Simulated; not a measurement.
## Run report: Ti, single-point calculation

The run: single-point calculation of Ti (P6/mmm, 3 atoms in the cell). Method and program: DFT, PBE, plane waves, PAW, Ueff = 40 eV on Ti d, no spin polarisation.

The structure derives from a Materials Project entry. Some settings of this run were made unusual or wrong on purpose. Figures and captions count atoms from 1; the log counts them from 0 in places.

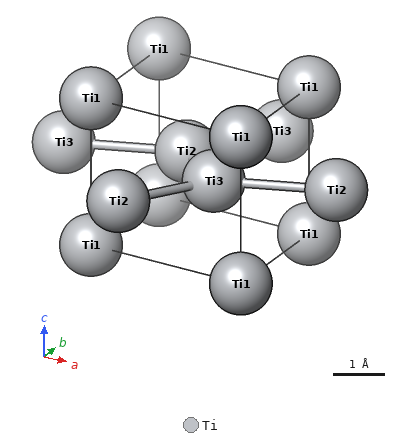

**Figure 1.** The structure as given in the input (ball-and-stick view of the cell of the calculation, seen slightly off an axis; bonded neighbours outside the cell are drawn too; atoms are numbered from 1 in the order of the input).

Input file:
```yaml
crystal:
  lattice:
    - [4.4245986934, 0.0, 0.0]
    - [-2.2122993467, 3.83181487, 0.0]
    - [0.0, 0.0, 2.9922578584]
  atoms:
    - { symbol: Ti, position: [0.0, 0.0, 0.0] }
    - { symbol: Ti, position: [0.3333333333, 0.6666666667, 0.5] }
    - { symbol: Ti, position: [0.6666666667, 0.3333333333, 0.5] }
basis:
  ecutwfc: 420
kpoints:
  mp_grid: { grid: [12, 12, 14] }
hamiltonian:
  xc: pbe
  hubbard: { sites: [{ species: Ti, l: d, u_eff: 40.0 }] }
scf:
  occupations: { method: gaussian, width: 0.1 }
  max_iter: 75
output:
  forces: true
  eigenvalues: true
  stress: true
```

Launch command:
```bash
dft run input.yaml --threads 1 --pin off --max-ram 1331MiB --backend cpu --events-out ev --progress --plain --runs-dir out
```

What the program printed:
```
Ti: projections on atomic orbitals take those of the free atom [Ne] 3s2 3p6 3d2 4s2, of charge +0.00 (hamiltonian.pseudopotentials.projection_atoms); the dataset's partial waves leave at most 4.1e-7 of an orbital's norm unspanned inside its sphere
Engine: dft, aarch64-unknown-linux-gnu
Pseudopotentials: kind: paw
Pseudopotential: Ti, paw, valence charge 12, recommended cutoff 420 eV (normal), Ti.paw
Functional definition: PBE
  parameter kappa = 0.804
  parameter beta = 0.06672455060314922
  exchange = pbe_x(kappa = kappa, mu = beta*pi^2/3)
  correlation = pbe_c(beta = beta)
Crystal: 3 atoms, lattice volume = 50.731 Å³
Basis set: ecut = 420 eV, 989 PW (Γ), exchange–correlation on 60×60×48 points (8 copies of the dense FFT grid, shifted against one another)
Bands: 22, of which v1, the nominal top of the filled ones, is band 18 counted from 1 (17 counted from 0)
Symmetry: 24 space group operations
Space group: P6/mmm (ITA 191), of the structure as read, at distance tolerance 3.7e-5 Å
k-points: 152 of 2016
Non-local potential: Ti, projectors of the file, l = 0: 3, l = 1: 2, l = 2: 3, l = 3: 1
PAW form: soft (Blöchl's): semilocal exchange-correlation on the pseudo side does not see the compensation charge
PAW one-centre angular grid: Ti, 590 points (default); XC on 64 Gauss nodes
Initial density: superposition of atomic densities (chi_scale 0.1, normalization cell)
Initial wavefunctions: pseudopotential atomic-orbital guess
Functional: x = pbe(κ = 0.804, μ = 0.2195149727645171), c = pbe(β = 0.06672455060314922)
SCF iter   1: F=—  HF=-7404.373628 eV  |F-HF|=—  |Δ(HF+E_count)|=         —  Δρ=2.05e-1  dr2=2.47e1  ethr=3.10e-3  ⟨swp⟩=6.9  Hψ=38234  notcnv=0  defer=4
automatic band count: the SCF goes on with 26 bands, as 22 were too few: the levels above may hold too much charge
preconditioner: auto → none  [metal: Δε(μ)=0.007 eV  Ē_g=7.992 eV  σ=0.100 eV  W_gap=0.04  n_scr=8 (ndim 8)  ℏωp=18.1 eV  f_vac=0.000  D(μ)=2.88/eV (n_scr^D=26)  sad-step TF]
SCF iter   2: F=—  HF=-7405.464125 eV  |F-HF|=—  |Δ(HF+E_count)|=    1.09e0  Δρ=1.17e-1  dr2=8.03e0  ethr=3.10e-3  ⟨swp⟩=4.9  Hψ=11363  notcnv=0  defer=350
SCF iter   3: F=—  HF=-7411.763456 eV  |F-HF|=—  |Δ(HF+E_count)|=    6.30e0  Δρ=1.81e-2  dr2=1.50e-1  ethr=3.10e-3  ⟨swp⟩=11.3  Hψ=25663  notcnv=0  defer=480
SCF iter   4: F=—  HF=-7412.093413 eV  |F-HF|=—  |Δ(HF+E_count)|=   3.30e-1  Δρ=9.05e-3  dr2=5.29e-2  ethr=4.17e-4  ⟨swp⟩=6.6  Hψ=11140  notcnv=0  defer=480
SCF iter   5: F=—  HF=-7412.085677 eV  |F-HF|=—  |Δ(HF+E_count)|=   7.74e-3  Δρ=4.54e-3  dr2=1.66e-2  ethr=1.47e-4  ⟨swp⟩=4.5  Hψ=9290  notcnv=0  defer=471
SCF iter   6: F=—  HF=-7412.083483 eV  |F-HF|=—  |Δ(HF+E_count)|=   2.19e-3  Δρ=1.10e-3  dr2=7.76e-4  ethr=4.61e-5  ⟨swp⟩=3.6  Hψ=6643  notcnv=0  defer=463
SCF iter   7: F=—  HF=-7412.084326 eV  |F-HF|=—  |Δ(HF+E_count)|=   8.43e-4  Δρ=2.97e-4  dr2=6.91e-5  ethr=2.16e-6  ⟨swp⟩=3.4  Hψ=6628  notcnv=0  defer=463
SCF iter   8: F=—  HF=-7412.084342 eV  |F-HF|=—  |Δ(HF+E_count)|=   1.53e-5  Δρ=1.41e-4  dr2=1.13e-5  ethr=1.92e-7  ⟨swp⟩=2.6  Hψ=5269  notcnv=0  defer=460
SCF iter   9: F=—  HF=-7412.084353 eV  |F-HF|=—  |Δ(HF+E_count)|=   1.11e-5  Δρ=2.10e-5  dr2=2.02e-7  ethr=3.14e-8  ⟨swp⟩=3.3  Hψ=6882  notcnv=0  defer=459
SCF iter  10: F=-7412.084353 eV  HF=-7412.084353 eV  |F-HF|=1.33e-10  |Δ(HF+E_count)|=   5.50e-8  Δρ=1.79e-6  dr2=1.48e-9  ethr=2.78e-10  ⟨swp⟩=26.2  Hψ=38643  notcnv=0
SCF 1 converged in 10 iterations: F = -7412.084353 eV  dr2 = 1.48e-9
  greatest PAW one-centre occupation: 0.999 electrons in one spin orbital (limit 2), on the Ti atom at site 0 (counted from 0), in its partial waves of l = 0
```

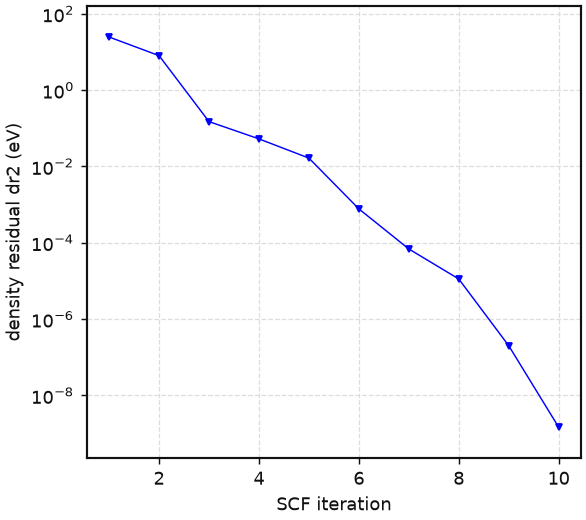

**Figure 2.** Convergence of the self-consistent field: density residual dr2 against the SCF iteration. The residual falls at every step.

```
SCF converged after 10 iterations
Free energy (F): -7412.084353 eV
Harris-Foulkes:  -7412.084353 eV  (|F-HF|=1.33e-10)
Internal energy: -7412.074906 eV  (E = F + TS)
E sigma→0 (E₀):  -7412.079629 eV
Entropy (-TS):   -0.009447 eV (-3.149 meV/atom)
Fermi energy:    24.186914 eV
--- Per-component energies (eV) ---
  E_band       = -474.897055
  E_kinetic    = 839.729782
  E_local      = -2238.516837  (includes V_loc(G=0)·N_el)
  E_nonlocal   = 5.185136
  E_hartree    = 876.336876
  E_xc         = -295.699556
  E_vxc        = -369.780629  (∫ρ·V_xc dr)
  E_hubbard    = 3.659789  (on-site DFT+U / exact-exchange correction)
  E_vhub       = 3.635721  (the Hubbard potential's part of the band-sum identity)
  E_paw        = -3117.410900  (= ΣΔE_a)
  E_vpaw       = -467.822805  (= ΣTr[D̂ρ^β])
  E_aug_tail   = 0.000331  (compensation charges beyond the density's cutoff)
  E_ewald      = -3485.359527
  E_smearing   = -0.009447  (= −TS)
  E_closure    = 0.000000  (closes the sum)
  Σ components = -7412.084353   (vs F -7412.084353, Δ=0.00e0)
--- Forces (eV/Å), atoms counted from 1 ---
  atom   1  Ti     0.00000000     0.00000000     0.00000000
  atom   2  Ti    -0.00000000    -0.00000000     0.00000000
  atom   3  Ti     0.00000000     0.00000000     0.00000000
  max |Σ_I F_I| component: 9.86e-31 eV/Å
--- Stress (GPa, compression-positive) ---
      326.841343       0.000000       0.000000
        0.000000     326.841343       0.000000
        0.000000       0.000000     264.867692
  P = ⅓ Tr σ = 306.1835 GPa (3061.835 kbar)
--- Band table (eV; the first three rows and the last of 152) ---
  k-point 0: bands = ["-47.1879", "-46.8560", "-46.6245", "-23.3512", "-23.3512", "-22.8557", "-22.8431", "-22.8431", "-22.6883", "-22.5253", "-22.5195", "-22.5195", "7.4572", "20.2398", "20.2398", "20.3160", "20.3160", "22.2188", "22.3113", "23.9974", "28.9564", "30.6315", "30.6315", "30.7790", "30.7790", "30.9760"]
  k-point 1: bands = ["-47.1838", "-46.8628", "-46.6291", "-23.3529", "-23.3529", "-22.8588", "-22.8403", "-22.8403", "-22.6950", "-22.5348", "-22.5211", "-22.5211", "7.5594", "20.3481", "20.3481", "20.3955", "20.3955", "22.2360", "22.3226", "23.4161", "29.2369", "30.4930", "30.4930", "30.7053", "30.7053", "31.3903"]
  k-point 2: bands = ["-47.1691", "-46.8808", "-46.6393", "-23.3578", "-23.3578", "-22.8696", "-22.8325", "-22.8325", "-22.7149", "-22.5616", "-22.5255", "-22.5255", "7.8685", "20.6220", "20.6220", "20.6605", "20.6605", "21.9047", "22.3522", "22.5310", "29.6078", "29.9398", "29.9398", "30.5016", "30.5016", "30.5483"]
  k-point 151: bands = ["-46.8764", "-46.8764", "-46.4697", "-23.5619", "-23.1009", "-23.1009", "-22.9232", "-22.9232", "-22.7707", "-22.6833", "-22.5280", "-22.5280", "15.1508", "17.4218", "17.4218", "18.1676", "18.1676", "19.6313", "26.9538", "27.1142", "27.3758", "27.3758", "28.0066", "28.0066", "29.5729", "30.0247"]
Occupation matrices written to [file]
```

What the run reported:

- outcome: converged
- space group (tolerance 0.01 Å): P6/mmm (191)
- electrons treated: 36
- free energy: −7412.0844 eV
- Fermi energy: 24.187 eV
- gap on the k-point mesh: none (metallic)
- pressure: 306.18 GPa
- largest force (length of the vector): under 0.001 eV/Å
- hardware: 1 thread of Arm Neoverse N1, 90 GiB of memory available, shared host
- wall time: 53 s
- peak memory: 0.55 GiB

This input holds a deliberate fault: an enormous or negative U (`hamiltonian.hubbard`). Such a U drives the occupations to unphysical values. The run converged all the same; its numbers are those of the faulty input and shouldn't be used.
